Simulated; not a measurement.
**ZrI3Cl: a few dozen steps of dynamics**

What does ZrI3Cl do in its first 10 fs with a Nosé-Hoover thermostat, with the temperature set to 700 K?

Program: an electronic-structure code, Gaussian basis. Level of theory: PBE/def2-SVP with D3(BJ) dispersion. These are calculated values, not measurements.

## (1) The geometry

The structure was relaxed beforehand with PBE0-D4 in a triple-zeta def2 set. Zr, I take the def2 core potential; no spin-orbit term is included.

5 atoms, charge 0, spin multiplicity 1.

Atoms are counted from 1 here; the program's logs count them from 0.

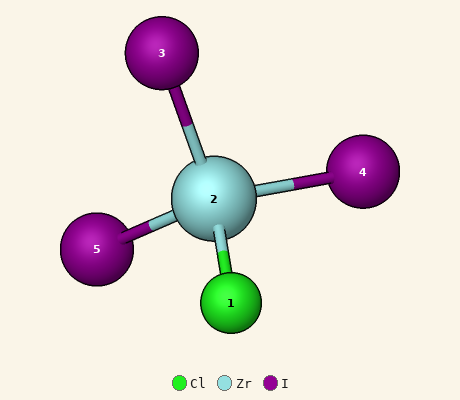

The geometry (chlorine green, zirconium light teal, iodine purple); atoms are numbered from 1 in the order of the file.

## (2) Dynamics

Input file in.yaml:

```yaml
crystal:
  periodic: [false, false, false]
  atoms:
    - {symbol: Cl, position_ang: [-0.495675, -0.582613, 2.252234]}
    - {symbol: Zr, position_ang: [-0.006275, -0.032995, 0.064358]}
    - {symbol: I, position_ang: [2.271914, -1.230432, -0.673411]}
    - {symbol: I, position_ang: [-1.995037, -0.848356, -1.532018]}
    - {symbol: I, position_ang: [0.275074, 2.620696, -0.152663]}
basis:
  gaussian: {orbitals: def2-SVP}
hamiltonian: {xc: {name: PBE}, dispersion: d3bj}
md: {timestep: 0.5 fs, n_steps: 20, ensemble: nvt_nose_hoover, temperature: 700, initial_velocities: maxwell_boltzmann, seed: 123}
```

Run with:

```
$ dft run in.yaml --threads 4 --pin off --events-out ev --progress --plain --max-ram 11315MiB
```

Log:

```text
Functional definition: PBE
  name "PBE"
  cite "Perdew, Burke & Ernzerhof, Phys. Rev. Lett. 77, 3865 (1996) doi:10.1103/PhysRevLett.77.3865"
  parent pbe
  parameter kappa = 0.804
  parameter beta = 0.06672455060314922
  exchange = pbe_x(kappa = kappa, mu = beta*pi^2/3)
  correlation = pbe_c(beta = beta)
1421 factors; their error is unknown
mean field evaluation 1: about -38102.5137 eV, gradient 2.0e1 eV
mean field evaluation 2: about -38094.9542 eV, gradient 4.9e1 eV
mean field evaluation 4: about -38103.7240 eV, gradient 4.7e0 eV
mean field evaluation 8: about -38103.7794 eV, gradient 8.3e-2 eV
mean field evaluation 16: about -38103.7794 eV, gradient 1.6e-5 eV
mean field -38103.77944490 eV, -1400.2880669309 hartree, gradient 1.6e-5 eV, S^2 0.000000; 0 other end points of the search recorded, 0 dependent functions left out
the calculation of the forces begins
reference -38103.77950590 eV, -1400.2880691725 hartree; 52, 52 occupied and 75, 75 virtual orbitals, 1421 factors
md step     0: t =     0.00 fs  T =   700.0 K  F+E_penalty+E_count = -38104.06780818 eV  E_kin = 0.271446 eV  conserved = -38103.79636218 eV  (26 SCF iters)
these checks for a lower state are left out or cut short: starts, cluster_reference, orbital_swaps, neighbouring_geometries, increment
1421 factors; their error is unknown
mean field -38103.77975733 eV, -1400.2880784123 hartree, gradient 2.3e-5 eV, S^2 0.000000; 0 other end points of the search recorded, 0 dependent functions left out
the calculation of the forces begins
reference -38103.77981834 eV, -1400.2880806542 hartree; 52, 52 occupied and 75, 75 virtual orbitals, 1421 factors
md step     1: t =     0.50 fs  T =   700.7 K  F+E_penalty+E_count = -38104.06807559 eV  E_kin = 0.271713 eV  conserved = -38103.79636233 eV  (29 SCF iters)
these checks for a lower state are left out or cut short: starts, cluster_reference, orbital_swaps, neighbouring_geometries, increment
1421 factors; their error is unknown
mean field -38103.77988835 eV, -1400.2880832273 hartree, gradient 2.3e-5 eV, S^2 0.000000; 0 other end points of the search recorded, 0 dependent functions left out
the calculation of the forces begins
reference -38103.77994936 eV, -1400.2880854694 hartree; 52, 52 occupied and 75, 75 virtual orbitals, 1421 factors
md step     2: t =     1.00 fs  T =   700.9 K  F+E_penalty+E_count = -38104.06816000 eV  E_kin = 0.271798 eV  conserved = -38103.79636245 eV  (29 SCF iters)
these checks for a lower state are left out or cut short: starts, cluster_reference, orbital_swaps, neighbouring_geometries, increment
1421 factors; their error is unknown
mean field evaluation 32: about -38103.7984 eV, gradient 2.0e-4 eV
mean field -38103.77983637 eV, -1400.2880813170 hartree, gradient 2.3e-5 eV, S^2 0.000000; 0 other end points of the search recorded, 0 dependent functions left out
the calculation of the forces begins
reference -38103.77989739 eV, -1400.2880835594 hartree; 52, 52 occupied and 75, 75 virtual orbitals, 1421 factors
md step     3: t =     1.50 fs  T =   700.6 K  F+E_penalty+E_count = -38104.06805985 eV  E_kin = 0.271697 eV  conserved = -38103.79636276 eV  (29 SCF iters)
these checks for a lower state are left out or cut short: starts, cluster_reference, orbital_swaps, neighbouring_geometries, increment
1421 factors; their error is unknown
mean field -38103.77959966 eV, -1400.2880726181 hartree, gradient 2.3e-5 eV, S^2 0.000000; 0 other end points of the search recorded, 0 dependent functions left out
the calculation of the forces begins
reference -38103.77966069 eV, -1400.2880748608 hartree; 52, 52 occupied and 75, 75 virtual orbitals, 1421 factors
md step     4: t =     2.00 fs  T =   699.9 K  F+E_penalty+E_count = -38104.06777350 eV  E_kin = 0.271411 eV  conserved = -38103.79636281 eV  (29 SCF iters)
these checks for a lower state are left out or cut short: starts, cluster_reference, orbital_swaps, neighbouring_geometries, increment
1421 factors; their error is unknown
mean field -38103.77917750 eV, -1400.2880571040 hartree, gradient 2.3e-5 eV, S^2 0.000000; 0 other end points of the search recorded, 0 dependent functions left out
the calculation of the forces begins
reference -38103.77923853 eV, -1400.2880593469 hartree; 52, 52 occupied and 75, 75 virtual orbitals, 1421 factors
md step     5: t =     2.50 fs  T =   698.7 K  F+E_penalty+E_count = -38104.06730025 eV  E_kin = 0.270938 eV  conserved = -38103.79636255 eV  (29 SCF iters)
these checks for a lower state are left out or cut short: starts, cluster_reference, orbital_swaps, neighbouring_geometries, increment
1421 factors; their error is unknown
mean field -38103.77857023 eV, -1400.2880347873 hartree, gradient 2.3e-5 eV, S^2 0.000000; 0 other end points of the search recorded, 0 dependent functions left out
the calculation of the forces begins
reference -38103.77863127 eV, -1400.2880370305 hartree; 52, 52 occupied and 75, 75 virtual orbitals, 1421 factors
md step     6: t =     3.00 fs  T =   697.0 K  F+E_penalty+E_count = -38104.06664051 eV  E_kin = 0.270278 eV  conserved = -38103.79636244 eV  (29 SCF iters)
these checks for a lower state are left out or cut short: starts, cluster_reference, orbital_swaps, neighbouring_geometries, increment
1421 factors; their error is unknown
mean field evaluation 64: about -38103.7778 eV, gradient 2.3e-5 eV
mean field -38103.77777828 eV, -1400.2880056835 hartree, gradient 2.3e-5 eV, S^2 0.000000; 0 other end points of the search recorded, 0 dependent functions left out
the calculation of the forces begins
reference -38103.77783933 eV, -1400.2880079269 hartree; 52, 52 occupied and 75, 75 virtual orbitals, 1421 factors
md step     7: t =     3.50 fs  T =   694.8 K  F+E_penalty+E_count = -38104.06579475 eV  E_kin = 0.269432 eV  conserved = -38103.79636237 eV  (29 SCF iters)
these checks for a lower state are left out or cut short: starts, cluster_reference, orbital_swaps, neighbouring_geometries, increment
1421 factors; their error is unknown
mean field -38103.77680267 eV, -1400.2879698305 hartree, gradient 2.3e-5 eV, S^2 0.000000; 0 other end points of the search recorded, 0 dependent functions left out
the calculation of the forces begins
reference -38103.77686372 eV, -1400.2879720742 hartree; 52, 52 occupied and 75, 75 virtual orbitals, 1421 factors
md step     8: t =     4.00 fs  T =   692.1 K  F+E_penalty+E_count = -38104.06476406 eV  E_kin = 0.268402 eV  conserved = -38103.79636226 eV  (29 SCF iters)
these checks for a lower state are left out or cut short: starts, cluster_reference, orbital_swaps, neighbouring_geometries, increment
1421 factors; their error is unknown
mean field -38103.77564514 eV, -1400.2879272920 hartree, gradient 2.3e-5 eV, S^2 0.000000; 0 other end points of the search recorded, 0 dependent functions left out
the calculation of the forces begins
reference -38103.77570620 eV, -1400.2879295360 hartree; 52, 52 occupied and 75, 75 virtual orbitals, 1421 factors
md step     9: t =     4.50 fs  T =   689.0 K  F+E_penalty+E_count = -38104.06355024 eV  E_kin = 0.267188 eV  conserved = -38103.79636212 eV  (29 SCF iters)
these checks for a lower state are left out or cut short: starts, cluster_reference, orbital_swaps, neighbouring_geometries, increment
1421 factors; their error is unknown
mean field -38103.77430789 eV, -1400.2878781490 hartree, gradient 2.3e-5 eV, S^2 0.000000; 0 other end points of the search recorded, 0 dependent functions left out
the calculation of the forces begins
reference -38103.77436896 eV, -1400.2878803933 hartree; 52, 52 occupied and 75, 75 virtual orbitals, 1421 factors
md step    10: t =     5.00 fs  T =   685.4 K  F+E_penalty+E_count = -38104.06215553 eV  E_kin = 0.265795 eV  conserved = -38103.79636179 eV  (29 SCF iters)
these checks for a lower state are left out or cut short: starts, cluster_reference, orbital_swaps, neighbouring_geometries, increment
1421 factors; their error is unknown
mean field -38103.77279411 eV, -1400.2878225189 hartree, gradient 2.4e-5 eV, S^2 0.000000; 0 other end points of the search recorded, 0 dependent functions left out
the calculation of the forces begins
reference -38103.77285519 eV, -1400.2878247635 hartree; 52, 52 occupied and 75, 75 virtual orbitals, 1421 factors
md step    11: t =     5.50 fs  T =   681.4 K  F+E_penalty+E_count = -38104.06058319 eV  E_kin = 0.264223 eV  conserved = -38103.79636151 eV  (29 SCF iters)
these checks for a lower state are left out or cut short: starts, cluster_reference, orbital_swaps, neighbouring_geometries, increment
1421 factors; their error is unknown
mean field evaluation 96: about -38103.7711 eV, gradient 3.2e-2 eV
mean field -38103.77110754 eV, -1400.2877605384 hartree, gradient 2.4e-5 eV, S^2 0.000000; 0 other end points of the search recorded, 0 dependent functions left out
the calculation of the forces begins
reference -38103.77116863 eV, -1400.2877627833 hartree; 52, 52 occupied and 75, 75 virtual orbitals, 1421 factors
md step    12: t =     6.00 fs  T =   676.9 K  F+E_penalty+E_count = -38104.05883699 eV  E_kin = 0.262478 eV  conserved = -38103.79636144 eV  (29 SCF iters)
these checks for a lower state are left out or cut short: starts, cluster_reference, orbital_swaps, neighbouring_geometries, increment
1421 factors; their error is unknown
mean field -38103.76925190 eV, -1400.2876923449 hartree, gradient 2.4e-5 eV, S^2 0.000000; 0 other end points of the search recorded, 0 dependent functions left out
the calculation of the forces begins
reference -38103.76931299 eV, -1400.2876945900 hartree; 52, 52 occupied and 75, 75 virtual orbitals, 1421 factors
md step    13: t =     6.50 fs  T =   671.9 K  F+E_penalty+E_count = -38104.05692072 eV  E_kin = 0.260564 eV  conserved = -38103.79636114 eV  (29 SCF iters)
these checks for a lower state are left out or cut short: starts, cluster_reference, orbital_swaps, neighbouring_geometries, increment
1421 factors; their error is unknown
mean field -38103.76723207 eV, -1400.2876181175 hartree, gradient 2.4e-5 eV, S^2 0.000000; 0 other end points of the search recorded, 0 dependent functions left out
the calculation of the forces begins
reference -38103.76729317 eV, -1400.2876203629 hartree; 52, 52 occupied and 75, 75 virtual orbitals, 1421 factors
md step    14: t =     7.00 fs  T =   666.6 K  F+E_penalty+E_count = -38104.05483933 eV  E_kin = 0.258485 eV  conserved = -38103.79636074 eV  (29 SCF iters)
these checks for a lower state are left out or cut short: starts, cluster_reference, orbital_swaps, neighbouring_geometries, increment
1421 factors; their error is unknown
mean field -38103.76505354 eV, -1400.2875380580 hartree, gradient 2.4e-5 eV, S^2 0.000000; 0 other end points of the search recorded, 0 dependent functions left out
the calculation of the forces begins
reference -38103.76511465 eV, -1400.2875403037 hartree; 52, 52 occupied and 75, 75 virtual orbitals, 1421 factors
md step    15: t =     7.50 fs  T =   660.8 K  F+E_penalty+E_count = -38104.05259834 eV  E_kin = 0.256247 eV  conserved = -38103.79636038 eV  (29 SCF iters)
these checks for a lower state are left out or cut short: starts, cluster_reference, orbital_swaps, neighbouring_geometries, increment
1421 factors; their error is unknown
mean field evaluation 128: about -38103.7627 eV, gradient 2.5e-5 eV
mean field -38103.76272213 eV, -1400.2874523801 hartree, gradient 2.5e-5 eV, S^2 0.000000; 0 other end points of the search recorded, 0 dependent functions left out
the calculation of the forces begins
reference -38103.76278324 eV, -1400.2874546262 hartree; 52, 52 occupied and 75, 75 virtual orbitals, 1421 factors
md step    16: t =     8.00 fs  T =   654.6 K  F+E_penalty+E_count = -38104.05020363 eV  E_kin = 0.253856 eV  conserved = -38103.79635998 eV  (29 SCF iters)
these checks for a lower state are left out or cut short: starts, cluster_reference, orbital_swaps, neighbouring_geometries, increment
1421 factors; their error is unknown
mean field -38103.76024429 eV, -1400.2873613214 hartree, gradient 2.5e-5 eV, S^2 0.000000; 0 other end points of the search recorded, 0 dependent functions left out
the calculation of the forces begins
reference -38103.76030542 eV, -1400.2873635677 hartree; 52, 52 occupied and 75, 75 virtual orbitals, 1421 factors
md step    17: t =     8.50 fs  T =   648.1 K  F+E_penalty+E_count = -38104.04766171 eV  E_kin = 0.251319 eV  conserved = -38103.79635954 eV  (29 SCF iters)
these checks for a lower state are left out or cut short: starts, cluster_reference, orbital_swaps, neighbouring_geometries, increment
1421 factors; their error is unknown
mean field -38103.75762702 eV, -1400.2872651385 hartree, gradient 2.5e-5 eV, S^2 0.000000; 0 other end points of the search recorded, 0 dependent functions left out
the calculation of the forces begins
reference -38103.75768816 eV, -1400.2872673851 hartree; 52, 52 occupied and 75, 75 virtual orbitals, 1421 factors
1421 factors; their error is unknown
mean field evaluation 160: about -38103.7576 eV, gradient 3.6e-5 eV
mean field -38103.75762702 eV, -1400.2872651385 hartree, gradient 2.5e-5 eV, S^2 0.000000; 1 other end points of the search recorded, 0 dependent functions left out
the calculation of the forces begins
reference -38103.75768816 eV, -1400.2872673851 hartree; 52, 52 occupied and 75, 75 virtual orbitals, 1421 factors
md step    18: t =     9.00 fs  T =   641.2 K  F+E_penalty+E_count = -38104.04497963 eV  E_kin = 0.248642 eV  conserved = -38103.79635907 eV  (28 SCF iters)
these checks for a lower state are left out or cut short: starts, cluster_reference, orbital_swaps, neighbouring_geometries, increment
1421 factors; their error is unknown
mean field -38103.75487792 eV, -1400.2871641109 hartree, gradient 2.5e-5 eV, S^2 0.000000; 0 other end points of the search recorded, 0 dependent functions left out
the calculation of the forces begins
reference -38103.75493906 eV, -1400.2871663578 hartree; 52, 52 occupied and 75, 75 virtual orbitals, 1421 factors
md step    19: t =     9.50 fs  T =   634.0 K  F+E_penalty+E_count = -38104.04216504 eV  E_kin = 0.245834 eV  conserved = -38103.79635869 eV  (29 SCF iters)
these checks for a lower state are left out or cut short: starts, cluster_reference, orbital_swaps, neighbouring_geometries, increment
1421 factors; their error is unknown
mean field -38103.75200472 eV, -1400.2870585227 hartree, gradient 2.6e-5 eV, S^2 0.000000; 0 other end points of the search recorded, 0 dependent functions left out
the calculation of the forces begins
reference -38103.75206587 eV, -1400.2870607699 hartree; 52, 52 occupied and 75, 75 virtual orbitals, 1421 factors
1421 factors; their error is unknown
mean field evaluation 192: about -38103.7520 eV, gradient 1.0e-4 eV
mean field -38103.75200472 eV, -1400.2870585227 hartree, gradient 2.5e-5 eV, S^2 0.000000; 1 other end points of the search recorded, 0 dependent functions left out
the calculation of the forces begins
reference -38103.75206587 eV, -1400.2870607699 hartree; 52, 52 occupied and 75, 75 virtual orbitals, 1421 factors
md step    20: t =    10.00 fs  T =   626.4 K  F+E_penalty+E_count = -38104.03922572 eV  E_kin = 0.242902 eV  conserved = -38103.79635816 eV  (28 SCF iters)
Total energy: -38104.03928687 eV, -1400.2976159470 hartree
Atom 0 at    -0.493934    -0.564845     2.260186 Å, force    -0.009968     0.037822    -0.060276 eV/Å
Atom 1 at    -0.028522     0.002938     0.043638 Å, force     0.261953    -1.017467     0.201196 eV/Å
Atom 2 at     2.295297    -1.224891    -0.670269 Å, force    -0.216399     0.122881     0.041259 eV/Å
Atom 3 at    -2.018792    -0.863000    -1.536216 Å, force    -0.109121    -0.006533    -0.097688 eV/Å
Atom 4 at     0.290951     2.599006    -0.138935 Å, force     0.073535     0.863297    -0.084490 eV/Å
Dipole moment:    -0.015871     0.117571    -0.090797 e Å
```

It took 23 s on 4 threads of Intel Xeon 6975P-C, shared host.

## (3) Frames and traces

Step by step, with energies from the first frame:

```csv
time (fs),T (K),potential (meV),conserved (meV),Zr2–I5 (Å)
0.0,700,0.0,0.00,2.677
0.5,701,-0.3,0.00,2.674
1.0,701,-0.4,0.00,2.671
1.5,701,-0.3,0.00,2.669
2.0,700,0.0,0.00,2.666
2.5,699,0.5,0.00,2.663
3.0,697,1.2,0.00,2.660
3.5,695,2.0,0.00,2.657
4.0,692,3.0,0.00,2.654
4.5,689,4.3,0.00,2.651
5.0,685,5.7,0.00,2.648
5.5,681,7.2,0.00,2.646
6.0,677,9.0,0.00,2.643
6.5,672,10.9,0.00,2.640
7.0,667,13.0,0.00,2.637
7.5,661,15.2,0.00,2.635
8.0,655,17.6,0.00,2.632
8.5,648,20.1,0.00,2.630
9.0,641,22.8,0.00,2.627
9.5,634,25.6,0.00,2.624
10.0,626,28.6,0.00,2.622
```

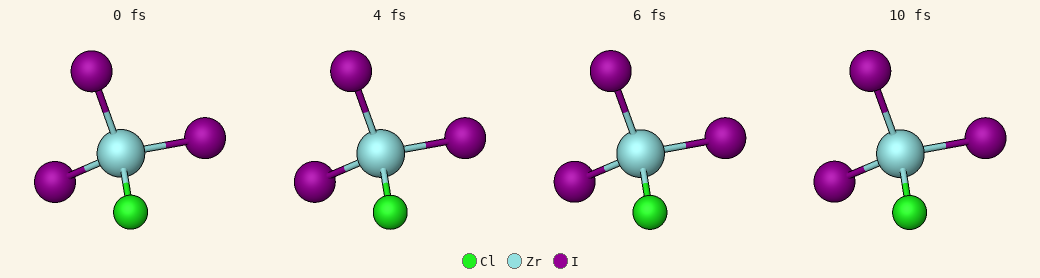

Four frames; sticks are those of the first frame.

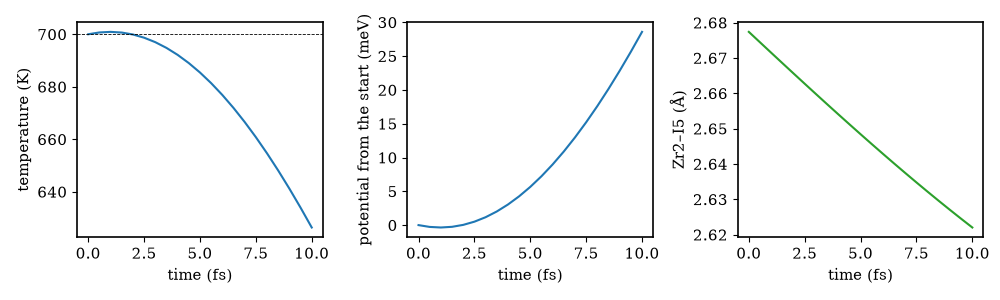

Temperature (the set value dashed), potential energy and the bond that swings most.

Positions (Å) and forces (eV/Å) at 10.0 fs:

```xyz
5

Cl   -0.494   -0.565    2.260   -0.010    0.038   -0.060
Zr   -0.029    0.003    0.044    0.262   -1.017    0.201
I     2.295   -1.225   -0.670   -0.216    0.123    0.041
I    -2.019   -0.863   -1.536   -0.109   -0.007   -0.098
I     0.291    2.599   -0.139    0.074    0.863   -0.084
```

## (4) Summary of results

| quantity | value |
| --- | --- |
| length | 20 steps of 0.5 fs |
| temperature, first and last frame | 700, 626 K |
| temperature, second half | mean 659 K, from 626 to 685 K |
| swing of the potential | 29 meV |
| largest change of the conserved energy | 0.00 meV |
| range of Zr2–I5 | 2.622 to 2.677 Å |

What this shows: The temperature starts at 700 K and ranges from 626 to 701 K; in so small a system it swings widely. The conserved energy moves by 0.00 meV, 0.0 % of the potential's swing, so the step is short enough for this stretch. Zr2–I5 swings most, by 0.06 Å; no bond breaks. A run of 10 fs gives no averages.
